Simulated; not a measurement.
## ThRu3B2: geometry relaxation (part 1 of 2)

ThRu3B2 (P6/mmm, 6 atoms in the cell), computed with DFT PBE, scalar-relativistic, plane waves, PAW, no spin polarisation.

The structure derives from an entry of the Crystallography Open Database.

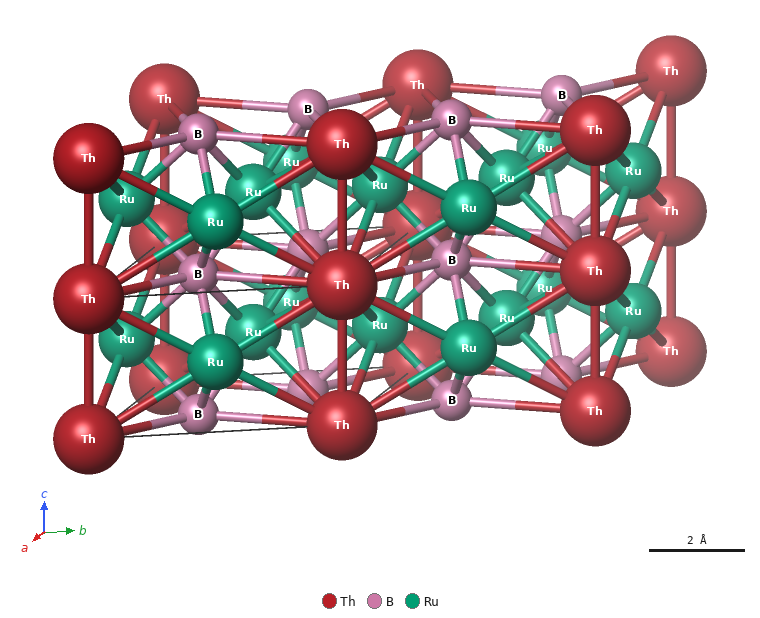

The starting structure (ball-and-stick view of the cell of the calculation, repeated 1 × 2 × 2, seen slightly off an axis).

### The input
```yaml
crystal:
  lattice:
    - [5.5280007347, 0.0, 0.0]
    - [-2.7640003673, 4.7873890684, 0.0]
    - [0.0, 0.0, 3.0700000309]
  atoms:
    - { symbol: Th, position: [0.0, 0.0, 0.0] }
    - { symbol: B, position: [0.3333333333, 0.6666666667, 0.0] }
    - { symbol: B, position: [0.6666666667, 0.3333333333, 0.0] }
    - { symbol: Ru, position: [0.5, 0.0, 0.5] }
    - { symbol: Ru, position: [0.5, 0.5, 0.5] }
    - { symbol: Ru, position: [0.0, 0.5, 0.5] }
basis:
  ecutwfc: 420
  ecutrho_ratio: 4
kpoints:
  mp_grid: { grid: [6, 6, 8] }
hamiltonian:
  xc: pbe
scf:
  occupations: { method: gaussian, width: 0.05 }
output:
  forces: true
  stress: true
  eigenvalues: true
relax:
  f_tol: 0.015
  max_steps: 40
  cell: { stress_tol: 0.15, fix: [volume] }
```

Machine: 8 threads of Arm Neoverse V1, 24 GiB of memory available, shared host.

Launched with:
```bash
dft run input.yaml --threads 8 --pin off --max-ram 12288MiB --backend cpu --events-out ev --progress --plain --runs-dir out
```

### Log
```
Engine: dft, aarch64-unknown-linux-gnu
Pseudopotentials: kind: paw
Pseudopotential: Th, paw, valence charge 12, recommended cutoff 420 eV (normal), Th.paw
Pseudopotential: B, paw, valence charge 3, recommended cutoff 420 eV (normal), B.paw
Pseudopotential: Ru, paw, valence charge 16, recommended cutoff 420 eV (normal), Ru.paw
Functional definition: PBE
  parameter kappa = 0.804
  parameter beta = 0.06672455060314922
  exchange = pbe_x(kappa = kappa, mu = beta*pi^2/3)
  correlation = pbe_c(beta = beta)
Crystal: 6 atoms, lattice volume = 81.247 Å³
Basis set: ecut = 420 eV, 1589 PW (Γ), exchange–correlation on 80×80×48 points (8 copies of the dense FFT grid, shifted against one another)
Bands: 40, of which v1, the nominal top of the filled ones, is band 33 counted from 1 (32 counted from 0)
Symmetry: 24 space group operations
Space group: P6/mmm (ITA 191), of the structure as read, at distance tolerance 4.3e-5 Å
k-points: 35 of 288
Non-local potential: Th, projectors of the file, l = 0: 3, l = 1: 2, l = 2: 2, l = 3: 3
Non-local potential: B, projectors of the file, l = 0: 2, l = 1: 2, l = 2: 1
Non-local potential: Ru, projectors of the file, l = 0: 3, l = 1: 2, l = 2: 2, l = 3: 1
PAW form: soft (Blöchl's): semilocal exchange-correlation on the pseudo side does not see the compensation charge
PAW one-centre angular grid: Th, 590 points (default); XC on 64 Gauss nodes
PAW one-centre angular grid: B, 110 points (default); XC on 64 Gauss nodes
PAW one-centre angular grid: Ru, 590 points (default); XC on 64 Gauss nodes
Initial density: superposition of atomic densities (neutral atoms: chi_scale 0, normalization atom), corrected by the library's trained network
Initial wavefunctions: pseudopotential atomic-orbital guess
Functional: x = pbe(κ = 0.804, μ = 0.2195149727645171), c = pbe(β = 0.06672455060314922)
SCF iter   1: F=—  HF=-31184.587945 eV  |F-HF|=—  |Δ(HF+E_count)|=         —  Δρ=6.15e-3  dr2=5.89e-2  ethr=1.77e-3  ⟨swp⟩=5.0  Hψ=4691  notcnv=0  defer=1
preconditioner: auto → Kerker (q_TF=auto, 2.635 Å⁻¹)  [metal: Δε(μ)=0.036 eV  Ē_g=7.283 eV  σ=0.050 eV  W_gap=0.35  n_scr=32 (ndim 8)  ℏωp=26.1 eV  f_vac=0.000  D(μ)=5.00/eV (n_scr^D=56)]
SCF iter   2: F=—  HF=-31184.585522 eV  |F-HF|=—  |Δ(HF+E_count)|=   2.42e-3  Δρ=2.12e-3  dr2=5.81e-3  ethr=8.93e-5  ⟨swp⟩=1.5  Hψ=1724  notcnv=0  defer=25
SCF iter   3: F=—  HF=-31184.585468 eV  |F-HF|=—  |Δ(HF+E_count)|=   5.46e-5  Δρ=6.16e-4  dr2=2.21e-4  ethr=8.80e-6  ⟨swp⟩=2.0  Hψ=1636  notcnv=0  defer=25
SCF iter   4: F=—  HF=-31184.585490 eV  |F-HF|=—  |Δ(HF+E_count)|=   2.28e-5  Δρ=1.02e-4  dr2=1.38e-5  ethr=3.35e-7  ⟨swp⟩=2.1  Hψ=2464  notcnv=0  defer=25
SCF iter   5: F=—  HF=-31184.585487 eV  |F-HF|=—  |Δ(HF+E_count)|=   3.17e-6  Δρ=3.77e-5  dr2=1.32e-6  ethr=2.08e-8  ⟨swp⟩=2.0  Hψ=1811  notcnv=0  defer=25
SCF iter   6: F=-31184.585487 eV  HF=-31184.585487 eV  |F-HF|=3.61e-8  |Δ(HF+E_count)|=   1.28e-7  Δρ=8.98e-6  dr2=6.16e-8  ethr=1.52e-10  ⟨swp⟩=7.9  Hψ=6524  notcnv=0
SCF 1 converged in 6 iterations: F = -31184.585487 eV  dr2 = 6.16e-8
  greatest PAW one-centre occupation: 0.998 electrons in one spin orbital (limit 2), on the Ru atom at site 3 (counted from 0), in its partial waves of l = 0
relax step   1: F+E_penalty+E_count = -31184.58548702 eV  Δ(F+E_penalty+E_count) = +0.000e0 eV  max|allowed force component| = 8.018e-17 eV/Å  Δτ_max = 0.0000 Å  P = +1.837 GPa  Ω = 81.247 Å³  fix = [volume]  reactions: volume +1.837 GPa  (6 SCF iters, dr2 threshold 1.00e-7 eV, accepted)
Basis set: ecut = 420 eV, 1571 PW (Γ), exchange–correlation on 80×80×48 points (8 copies of the dense FFT grid, shifted against one another)
Initial density: handed on by an earlier stage of this run
Initial wavefunctions: those handed on with the density
iter 1 solved again at ethr=9.06e-6 eV; its pass at ethr=3.10e-3 eV (dr2=5.98e-3 eV) is discarded
SCF iter   1: F=—  HF=-31184.586650 eV  |F-HF|=—  |Δ(HF+E_count)|=         —  Δρ=1.87e-3  dr2=5.94e-3  ethr=9.06e-6  ⟨swp⟩=2.6  Hψ=6851  notcnv=0
preconditioner: auto → Kerker (q_TF=auto, 2.635 Å⁻¹)  [metal: Δε(μ)=0.018 eV  Ē_g=7.262 eV  σ=0.050 eV  W_gap=0.20  n_scr=32 (ndim 8)  ℏωp=26.1 eV  f_vac=0.000  D(μ)=6.73/eV (n_scr^D=68)]
SCF iter   2: F=—  HF=-31184.586100 eV  |F-HF|=—  |Δ(HF+E_count)|=   5.50e-4  Δρ=6.37e-4  dr2=5.21e-4  ethr=9.00e-6  ⟨swp⟩=1.0  Hψ=1400  notcnv=0
SCF iter   3: F=—  HF=-31184.586019 eV  |F-HF|=—  |Δ(HF+E_count)|=   8.07e-5  Δρ=1.72e-4  dr2=3.07e-5  ethr=7.90e-7  ⟨swp⟩=1.0  Hψ=1400  notcnv=0
SCF iter   4: F=—  HF=-31184.586014 eV  |F-HF|=—  |Δ(HF+E_count)|=   4.92e-6  Δρ=4.42e-5  dr2=1.39e-6  ethr=4.66e-8  ⟨swp⟩=1.5  Hψ=1508  notcnv=0
iter 5 did not close the SCF: its close was put off for the readings that it lacked (scf_convergence_deferred on its scf_iter line)
SCF iter   5: F=-31184.586014 eV  HF=-31184.586014 eV  |F-HF|=8.53e-8  |Δ(HF+E_count)|=   3.16e-7  Δρ=1.11e-5  dr2=1.20e-7  ethr=2.11e-9  ⟨swp⟩=2.0  Hψ=2498  notcnv=0
SCF iter   6: F=-31184.586014 eV  HF=-31184.586014 eV  |F-HF|=1.59e-8  |Δ(HF+E_count)|=   1.67e-8  Δρ=4.10e-6  dr2=1.81e-8  ethr=1.82e-10  ⟨swp⟩=2.3  Hψ=4495  notcnv=0
SCF 2 converged in 6 iterations: F = -31184.586014 eV  dr2 = 1.81e-8
  greatest PAW one-centre occupation: 0.998 electrons in one spin orbital (limit 2), on the Ru atom at site 5 (counted from 0), in its partial waves of l = 0
relax step   2: F+E_penalty+E_count = -31184.58601360 eV  Δ(F+E_penalty+E_count) = -5.266e-4 eV  max|allowed force component| = 1.727e-16 eV/Å  Δτ_max = 0.0000 Å  P = +1.793 GPa  Ω = 81.247 Å³  energy of the carried Pulay correction = +1.297e-5 eV  fix = [volume]  reactions: volume +1.793 GPa  (6 SCF iters, dr2 threshold 6.00e-7 eV, accepted)
iter 1 solved again at ethr=5.99e-7 eV; its pass at ethr=3.10e-3 eV (dr2=3.95e-4 eV) is discarded
SCF iter   1: F=—  HF=-31184.586125 eV  |F-HF|=—  |Δ(HF+E_count)|=         —  Δρ=4.82e-4  dr2=3.96e-4  ethr=5.99e-7  ⟨swp⟩=2.8  Hψ=6733  notcnv=0
preconditioner: auto → Kerker (q_TF=auto, 2.635 Å⁻¹)  [metal: Δε(μ)=0.024 eV  Ē_g=7.267 eV  σ=0.050 eV  W_gap=0.27  n_scr=32 (ndim 8)  ℏωp=26.1 eV  f_vac=0.000  D(μ)=6.35/eV (n_scr^D=68)]
SCF iter   2: F=—  HF=-31184.586091 eV  |F-HF|=—  |Δ(HF+E_count)|=   3.38e-5  Δρ=1.66e-4  dr2=3.53e-5  ethr=5.99e-7  ⟨swp⟩=1.0  Hψ=1400  notcnv=0
SCF iter   3: F=—  HF=-31184.586080 eV  |F-HF|=—  |Δ(HF+E_count)|=   1.13e-5  Δρ=4.52e-5  dr2=2.21e-6  ethr=5.34e-8  ⟨swp⟩=1.0  Hψ=1400  notcnv=0
SCF iter   4: F=—  HF=-31184.586080 eV  |F-HF|=—  |Δ(HF+E_count)|=   3.40e-7  Δρ=1.19e-5  dr2=9.86e-8  ethr=3.35e-9  ⟨swp⟩=1.6  Hψ=1537  notcnv=0
iter 5 did not close the SCF: its close was put off for the readings that it lacked (scf_convergence_deferred on its scf_iter line)
SCF iter   5: F=-31184.586080 eV  HF=-31184.586080 eV  |F-HF|=6.06e-9  |Δ(HF+E_count)|=   2.31e-8  Δρ=2.99e-6  dr2=8.54e-9  ethr=1.49e-10  ⟨swp⟩=2.0  Hψ=2512  notcnv=0
SCF iter   6: F=-31184.586080 eV  HF=-31184.586080 eV  |F-HF|=1.36e-9  |Δ(HF+E_count)|=   1.13e-9  Δρ=1.18e-6  dr2=1.52e-9  ethr=1.29e-11  ⟨swp⟩=1.8  Hψ=3932  notcnv=0
SCF 3 converged in 6 iterations: F = -31184.586080 eV  dr2 = 1.52e-9
relax step   3: F+E_penalty+E_count = -31184.58607976 eV  Δ(F+E_penalty+E_count) = -6.616e-5 eV  max|allowed force component| = 1.542e-16 eV/Å  Δτ_max = 0.0000 Å  P = +1.803 GPa  Ω = 81.247 Å³  energy of the carried Pulay correction = +9.667e-6 eV  fix = [volume]  reactions: volume +1.803 GPa  (6 SCF iters, dr2 threshold 9.31e-8 eV, accepted)
Initial wavefunctions: pseudopotential atomic-orbital guess (no wavefunctions were taken with the density)
iter 1 solved again at ethr=1.71e-7 eV; its pass at ethr=3.10e-3 eV (dr2=1.13e-4 eV) is discarded
SCF iter   1: F=—  HF=-31184.586110 eV  |F-HF|=—  |Δ(HF+E_count)|=         —  Δρ=1.02e-5  dr2=1.30e-8  ethr=1.71e-7  ⟨swp⟩=3.6  Hψ=8632  notcnv=0
eigensolver tolerance schedule: the retry pair's looser diagonalisation over-reported the residual by 8712.53 of it (diagonalisation noise at 0.93 of the residual, at the tolerance the schedule requests for it); recorded, not acted on — ethr = c·dr2/N_el stays at c = 1.0e-1
preconditioner: auto → Kerker (q_TF=auto, 2.635 Å⁻¹)  [metal: Δε(μ)=0.021 eV  Ē_g=7.266 eV  σ=0.050 eV  W_gap=0.24  n_scr=32 (ndim 8)  ℏωp=26.1 eV  f_vac=0.000  D(μ)=6.45/eV (n_scr^D=68)]
SCF iter   2: F=—  HF=-31184.586106 eV  |F-HF|=—  |Δ(HF+E_count)|=   4.23e-6  Δρ=4.78e-6  dr2=2.33e-9  ethr=1.97e-11  ⟨swp⟩=3.7  Hψ=3484  notcnv=0
iter 3 did not close the SCF: its close was put off for the readings that it lacked (scf_convergence_deferred on its scf_iter line)
SCF iter   3: F=-31184.586106 eV  HF=-31184.586106 eV  |F-HF|=6.80e-10  |Δ(HF+E_count)|=   1.11e-8  Δρ=1.15e-6  dr2=1.56e-10  ethr=3.53e-12  ⟨swp⟩=2.0  Hψ=1947  notcnv=0
iter 4 did not close the SCF: its close was put off for the readings that it lacked (scf_convergence_deferred on its scf_iter line)
SCF iter   4: F=-31184.586106 eV  HF=-31184.586106 eV  |F-HF|=0.00e0  |Δ(HF+E_count)|=  7.09e-10  Δρ=1.77e-7  dr2=1.13e-11  ethr=1.00e-12  ⟨swp⟩=1.0  Hψ=1400  notcnv=0
iter 5 did not close the SCF: its close was put off for the readings that it lacked (scf_convergence_deferred on its scf_iter line)
SCF iter   5: F=-31184.586106 eV  HF=-31184.586106 eV  |F-HF|=0.00e0  |Δ(HF+E_count)|=    0.00e0  Δρ=3.37e-8  dr2=1.02e-12  ethr=1.00e-12  ⟨swp⟩=1.0  Hψ=1400  notcnv=0
iter 6 did not close the SCF: its close was put off for the readings that it lacked (scf_convergence_deferred on its scf_iter line)
SCF iter   6: F=-31184.586106 eV  HF=-31184.586106 eV  |F-HF|=0.00e0  |Δ(HF+E_count)|=  3.64e-12  Δρ=1.32e-8  dr2=1.79e-13  ethr=1.00e-12  ⟨swp⟩=1.0  Hψ=1400  notcnv=0
SCF iter   7: F=-31184.586106 eV  HF=-31184.586106 eV  |F-HF|=3.64e-12  |Δ(HF+E_count)|=  3.64e-12  Δρ=2.74e-9  dr2=5.20e-15  ethr=1.00e-12  ⟨swp⟩=2.1  Hψ=3055  notcnv=0
SCF 4 converged in 7 iterations: F = -31184.586106 eV  dr2 = 5.20e-15
relax step   4: F+E_penalty+E_count = -31184.58610585 eV  Δ(F+E_penalty+E_count) = -2.609e-5 eV  max|allowed force component| = 1.742e-16 eV/Å  Δτ_max = 0.0000 Å  P = +1.803 GPa  Ω = 81.247 Å³  fix = [volume]  reactions: volume +1.803 GPa  stress off target by 1.45e-3 GPa on what of the cell is left free  SCF on the basis re-selected at this cell (its energy is not comparable with the rows above)  (7 SCF iters)
```

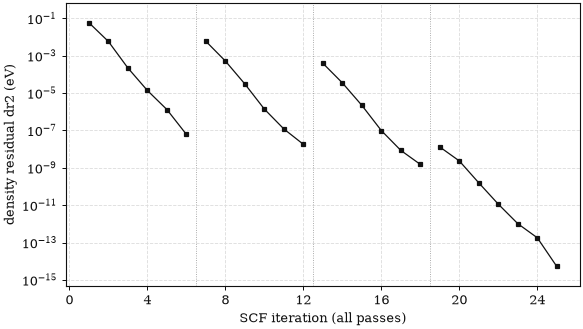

Convergence of the self-consistent field: density residual dr2 against the SCF iteration. The dotted lines part the SCF passes of the relaxation: geometry steps, rejected trials and re-solves on a re-selected basis. The passes take 6, 6, 6 and 7 iterations.

Timing: the PBE fixed-volume relaxation behind this (6 atoms in its input) took 4.3 s (wall time) on 8 threads of Arm Neoverse V1. The machine was shared with other jobs. The program was a development build.
